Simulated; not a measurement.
# A series of single points on MnO2

System: MnO2 (R-3m, 6 atoms in the cell).
Method: Kohn-Sham DFT of a periodic cell, PBE, built-in PAW, spin-polarised.

The 7 runs differ only in the geometry, by an even scaling of the cell at fixed fractional positions. The structure derives from a Materials Project entry.

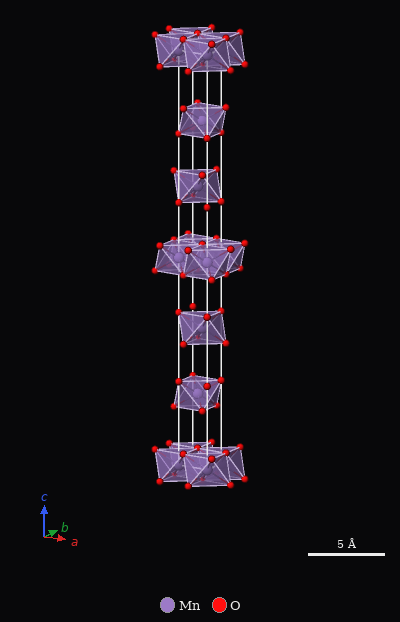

Figure 1. The structure of run 4 (polyhedral view of the cell 3 times as large as that of the calculation, set on its symmetry axes, seen slightly off an axis; polyhedra are completed across the faces of the cell).

**Input of run 4**
```yaml
crystal:
  lattice:
    - [1.4277943513, 0.8243374531, 9.2127033382]
    - [-1.4277943513, 0.8243374531, 9.2127033382]
    - [0.0, -1.6486749062, 9.2127033382]
  atoms:
    - { symbol: Mn, position: [0.0, 0.0, 0.0], spin: 4.0 }
    - { symbol: Mn, position: [0.5, 0.5, 0.5], spin: 4.0 }
    - { symbol: O, position: [0.6322766, 0.6322766, 0.6322766] }
    - { symbol: O, position: [0.20104944, 0.20104944, 0.20104944] }
    - { symbol: O, position: [0.79895056, 0.79895056, 0.79895056] }
    - { symbol: O, position: [0.3677234, 0.3677234, 0.3677234] }
hamiltonian:
  xc: pbe
  pseudopotentials: { kind: paw }
magnetization:
  spin_polarized: true
kpoints:
  mp_grid: { grid: [11, 11, 11] }
scf:
  occupations: { method: fermi_dirac, width: 0.05 }
output:
  forces: true
  stress: true
  eigenvalues: true
```

Command:
```bash
dft run input.yaml --threads 2 --pin off --max-ram 5120MiB --backend cpu --events-out ev --progress --plain --runs-dir out
```

Lattice vectors (Å) and fractional positions of run 4:
```
   1.427794    0.824337    9.212703
  -1.427794    0.824337    9.212703
   0.000000   -1.648675    9.212703
Mn  0.000000  0.000000  0.000000
Mn  0.500000  0.500000  0.500000
O   0.632277  0.632277  0.632277
O   0.201049  0.201049  0.201049
O   0.798951  0.798951  0.798951
O   0.367723  0.367723  0.367723
```

Run 6 differs from it as follows:
```diff
-    - [1.4277943513, 0.8243374531, 9.2127033382]
-    - [-1.4277943513, 0.8243374531, 9.2127033382]
-    - [0.0, -1.6486749062, 9.2127033382]
+    - [1.4465832737, 0.8351852425, 9.3339370217]
+    - [-1.4465832737, 0.8351852425, 9.3339370217]
+    - [0.0, -1.6703704851, 9.3339370217]
```

**Results, with one run withheld**

| run | volume per atom (Å³) | free energy per atom, from the lowest run given (meV) | pressure (GPa) | gap on the mesh (eV) |
| --- | --- | --- | --- | --- |
| 1 | 10.193 | 51.50 | 19.55 | 0.63 |
| 2 | 10.409 | 28.82 | 14.08 | 0.71 |
| 3 | 10.626 | 13.15 | 9.17 | 0.79 |
| 4 | 10.843 | 3.75 | 4.78 | 0.86 |
| 5 | 11.060 | 0.00 | 0.84 | 0.93 |
| 6 | 11.277 | ? | ? | ? |
| 7 | 11.494 | 7.13 | −5.86 | 1.06 |

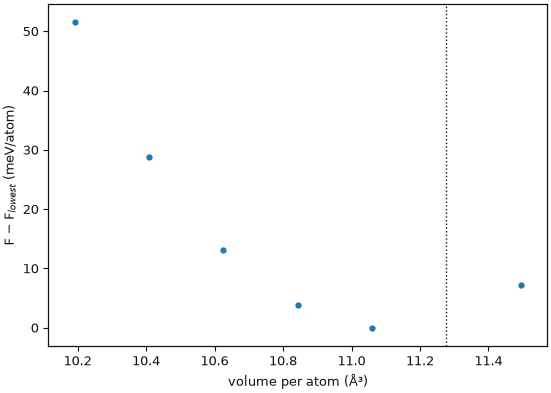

Figure 2. Free energy per atom of the runs given; the dotted line marks run 6.

What should run 6 give?

A cubic polynomial in V^(−2/3) (the Birch–Murnaghan form), fitted to the 6 runs given, misses them by at most 0.02 meV per atom. With x = V^(−2/3) − 0.20522 Å⁻², it reads F = 6.7774 + 3172.6 x + 3.6776e+05 x² + 6.5792e+05 x³ (meV per atom). At run 6 it gives 1.31 meV per atom, and the run itself gives 1.30. The slope of the fit gives a pressure −dF/dV of −2.69 GPa there, and the run prints −2.70 GPa. The fit has its minimum at 11.109 Å³ per atom, where V d²F/dV² gives 186 GPa. Cell shape and fractional positions are held, so this is the stiffness under even scaling; the relaxed bulk modulus wasn't computed and can be far lower in a crystal of layers, chains or molecules like this one. The gap on the mesh goes, without turning, from 0.63 eV in run 1 to 1.06 eV in run 7; run 6 has 1.00 eV. These are gaps of this functional on this mesh, which can miss the band edges; they aren't the measured gap.

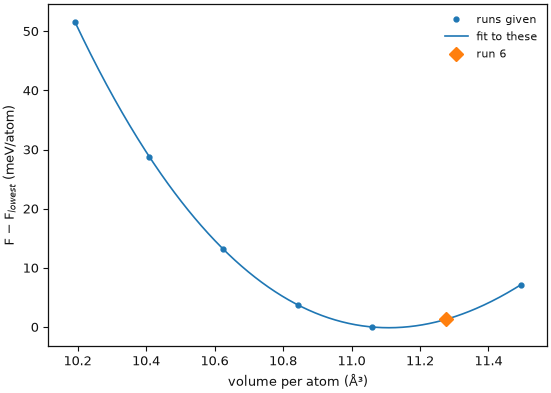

Figure 3. The fit and the withheld run.

**Output, shortened to warnings, some set-up lines, iterations and results (run 6)**
```
Basis set: ecut = 420 eV, 1315 PW (Γ), FFT grids on a1−a3, a2−a3, a3, exchange–correlation on 40×40×128 points (8 copies of the dense FFT grid, shifted against one another)
Symmetry: 12 space group operations
k-points: 146 of 1331
Initial density: superposition of atomic densities (chi_scale 0.1, normalization cell, long waves kept (reshape's long-wave potential 0.13 eV rms))
[...]
SCF iter   1: F=—  HF=-10067.419883 eV  |F-HF|=—  |Δ(HF+E_count)|=         —  Δρ=7.82e-2 (↑4.81e-2 ↓7.82e-2)  dr2=8.02e0  dr2_m=9.75e-1  M=6.000 μB ∫|m|=6.407 μB  β_m=0.30  …
SCF iter   2: F=—  HF=-10067.713359 eV  |F-HF|=—  |Δ(HF+E_count)|=   2.93e-1  Δρ=4.33e-2 (↑3.60e-2 ↓4.33e-2)  dr2=1.84e0  dr2_m=6.82e-1  M=6.000 μB ∫|m|=6.315 μB  β_m=0.43  …
SCF iter   3: F=—  HF=-10067.465384 eV  |F-HF|=—  |Δ(HF+E_count)|=   2.48e-1  Δρ=2.34e-2 (↑1.65e-2 ↓2.34e-2)  dr2=7.63e-1  dr2_m=1.58e-1  M=6.000 μB ∫|m|=6.225 μB  β_m=0.54  …
SCF iter   4: F=—  HF=-10067.343947 eV  |F-HF|=—  |Δ(HF+E_count)|=   1.21e-1  Δρ=6.40e-3 (↑6.40e-3 ↓4.00e-3)  dr2=6.41e-2  dr2_m=4.62e-3  M=6.000 μB ∫|m|=6.120 μB  β_m=0.77  …
SCF iter   5: F=—  HF=-10067.364270 eV  |F-HF|=—  |Δ(HF+E_count)|=   2.03e-2  Δρ=2.09e-3 (↑1.62e-3 ↓2.09e-3)  dr2=7.40e-3  dr2_m=9.92e-5  M=6.000 μB ∫|m|=6.106 μB  β_m=0.80  …
[... 13 lines ...]
SCF iter  19: F=—  HF=-10067.369745 eV  |F-HF|=—  |Δ(HF+E_count)|=         —  Δρ=1.09e-5 (↑1.09e-5 ↓8.57e-6)  dr2=2.29e-7  dr2_m=9.61e-9  M=6.000 μB ∫|m|=6.108 μB  β_m=0.73  …
SCF iter  20: F=—  HF=-10067.369745 eV  |F-HF|=—  |Δ(HF+E_count)|=   2.23e-7  Δρ=1.05e-5 (↑1.05e-5 ↓9.85e-6)  dr2=1.97e-7  dr2_m=2.70e-9  M=6.000 μB ∫|m|=6.108 μB  β_m=0.64  …
SCF iter  21: F=—  HF=-10067.369745 eV  |F-HF|=—  |Δ(HF+E_count)|=   2.79e-8  Δρ=3.60e-6 (↑3.60e-6 ↓2.86e-6)  dr2=2.65e-8  dr2_m=1.43e-9  M=6.000 μB ∫|m|=6.108 μB  β_m=0.75  …
SCF iter  22: F=-10067.369745 eV  HF=-10067.369745 eV  |F-HF|=3.42e-9  |Δ(HF+E_count)|=   5.29e-8  Δρ=2.02e-6 (↑1.91e-6 ↓2.02e-6)  dr2=8.06e-9  dr2_m=2.58e-10  M=6.000 μB …
SCF 1 converged in 22 iterations: F = -10067.369745 eV  dr2 = 8.06e-9
SCF converged after 22 iterations
Magnetization: 6.0000 μB (30.0000 up, 24.0000 down)
Absolute magnetization: 6.1135 μB (∫|ρ↑−ρ↓|, with the PAW one-centre terms)
Spin contamination: 0.0790 ħ² per cell (⟨S²⟩ above its minimum at these occupations)
Per-site moments (μB) at R_I (Å): [(2.537467451637745, 0.795331239524548), (2.538492256807457, 0.7952891671891614), (0.03444437842562107, 0.7953312395245486), (0.03393272431241323, 0.7952891671891618), (0.03393272431241234, 0.7952891671891614), (0.03444437842562152, 0.795331239524548)]
Free energy (F): -10067.369745 eV
Harris-Foulkes:  -10067.369745 eV  (|F-HF|=3.42e-9)
Internal energy: -10067.369742 eV  (E = F + TS)
E sigma→0 (E₀):  -10067.369743 eV
Entropy (-TS):   -0.000003 eV (-0.001 meV/atom)
Fermi energy:    7.781301 eV
--- Per-component energies (eV) ---
  E_band       = -749.481653
  E_kinetic    = 1294.065067
  E_local      = -7204.293272  (includes V_loc(G=0)·N_el)
  E_nonlocal   = 667.499650
  E_hartree    = 2938.927198
  E_xc         = -520.017167
  E_vxc        = -664.277323  (∫ρ·V_xc dr)
  E_paw        = -3221.576801  (= ΣΔE_a)
  E_vpaw       = -720.336824  (= ΣTr[D̂ρ^β])
  E_aug_tail   = 0.009670  (compensation charges beyond the density's cutoff)
  E_ewald      = -4021.984087
  E_smearing   = -0.000003  (= −TS)
  E_closure    = -0.000000  (closes the sum)
  Σ components = -10067.369745   (vs F -10067.369745, Δ=0.00e0)
--- Forces (eV/Å), atoms counted from 1 ---
  atom   1  Mn     0.00000000    -0.00000000     0.00000000
  atom   2  Mn    -0.00000000     0.00000000     0.00000000
  atom   3  O      0.00000000    -0.00000000     0.33205318
  atom   4  O      0.00000000     0.00000000    -0.33207638
  atom   5  O      0.00000000    -0.00000000     0.33207638
  atom   6  O      0.00000000     0.00000000    -0.33205318
  max |Σ_I F_I| component: 4.63e-18 eV/Å
--- Stress (GPa, compression-positive) ---
       -3.411068       0.000000       0.000000
        0.000000      -3.411068      -0.000000
        0.000000      -0.000000      -1.273090
  P = ⅓ Tr σ = -2.6984 GPa (-26.984 kbar)
```

The program warns: the state was not tested for a lower one. Semilocal DFT without U tends to delocalise the d electrons of such compounds and to underestimate the gap.

Time and hardware: 7 timed runs behind this (PBE single point; inputs of 6 atoms) took 38 to 45 s of wall time each (median 41 s), on 2 threads of Arm Neoverse V2. The hosts were shared, so the times are rough. The program was a development build.
